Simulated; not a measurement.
Single-point calculation of CuH₂O₂ (charge −1)

CuH₂O₂, charge −1, computed with RKS BHLYP-D4/def2-TZVPD.

The geometry comes from this level: r2SCAN-D4/def2-TZVPD.

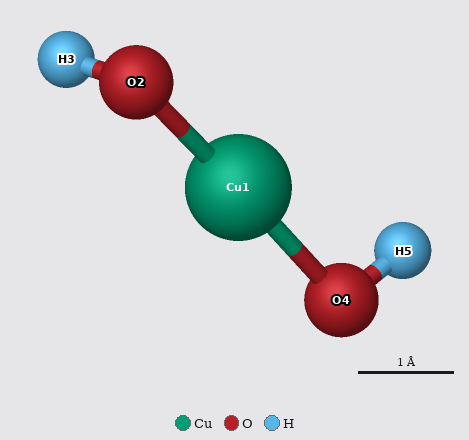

The structure (ball-and-stick view, seen at a tilt; atoms are numbered from 1 in the order of the input). Sticks mark near contacts. Bond lengths as drawn: Cu–O 1.82 Å and H–O 0.97 Å.

**The input**
```yaml
crystal:
  periodic: [false, false, false]
  atoms:
    - {symbol: Cu, position_ang: [-0.187074, -0.093362, 0.003171]}
    - {symbol: O, position_ang: [-0.283753, 0.010916, 1.818370]}
    - {symbol: H, position_ang: [0.013574, 0.896601, 2.061118]}
    - {symbol: O, position_ang: [-0.211198, -0.257943, -1.809977]}
    - {symbol: H, position_ang: [0.668452, -0.556212, -2.072692]}
basis:
  gaussian: {orbitals: def2-TZVPD, initial_orbitals: start.molden}
total_charge: -1
hamiltonian: {xc: {name: BHLYP}, dispersion: d4}
scf: {omitted_lower_state_checks: [starts]}
output: {orbitals: {seedname: orbitals}}
```

Hardware: 4 threads of Arm Neoverse V2, 23 GiB of memory available, shared host.

Launched with:
```bash
dft run in.yaml --threads 4 --pin off --events-out ev --progress --plain --max-ram 3916MiB
```

**Output**
```
Functional definition: BHLYP
  name "BHLYP"
  cite "Becke, J. Chem. Phys. 98, 1372 (1993) doi:10.1063/1.464304"
  cite "Becke, Phys. Rev. A 38, 3098 (1988) doi:10.1103/PhysRevA.38.3098"
  cite "Lee, Yang & Parr, Phys. Rev. B 37, 785 (1988) doi:10.1103/PhysRevB.37.785"
  parameter a = 0.5
  exchange = (1 - a)*b88_x + a*exact_x
  correlation = lyp_c
these checks for a lower state are left out or cut short: starts
1114 factors; their error is unknown
mean field evaluation 1: about -48767.3736 eV, gradient 8.5e0 eV
mean field evaluation 2: about -48767.4754 eV, gradient 2.2e-1 eV
mean field evaluation 4: about -48767.7487 eV, gradient 2.7e-3 eV
mean field -48767.74871409 eV, -1792.1817092754 hartree, gradient 1.6e-5 eV, S^2 0.000000; 0 other end points of the search recorded, 0 dependent functions left out
reference -48767.74887025 eV, -1792.1817150143 hartree; 24, 24 occupied and 122, 122 virtual orbitals, 1114 factors
Total energy: -48767.83418022 eV, -1792.1848500979 hartree
Checks for a lower state left out: starts
```

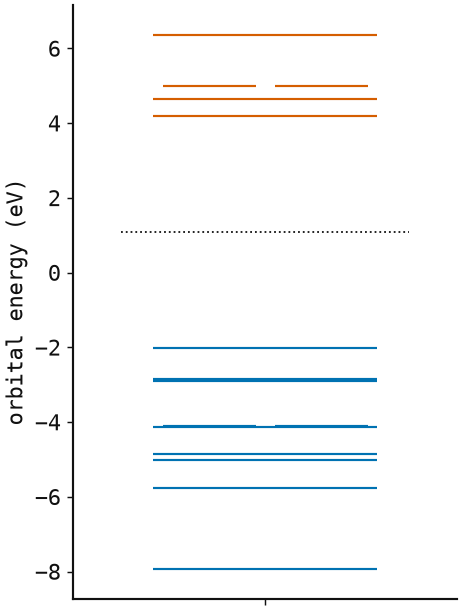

Orbital energies near the frontier; the dotted line parts filled from empty levels, and levels within 0.02 eV of each other stand side by side. Highest filled −2.03 eV, lowest empty 4.19 eV, 6.22 eV apart.

**Results in brief**

| quantity | value |
| --- | --- |
| outcome | converged |
| total energy | −48767.8342 eV |
| mean-field energy | −48767.7489 eV |
| dispersion energy | −0.0853 eV |
| SCF solution under orbital rotations | stable |
| HOMO | −2.03 eV |
| LUMO | 4.19 eV |
| wall time | 1.1 s (CPU time 4 s) |
| peak memory | 0.28 GiB |
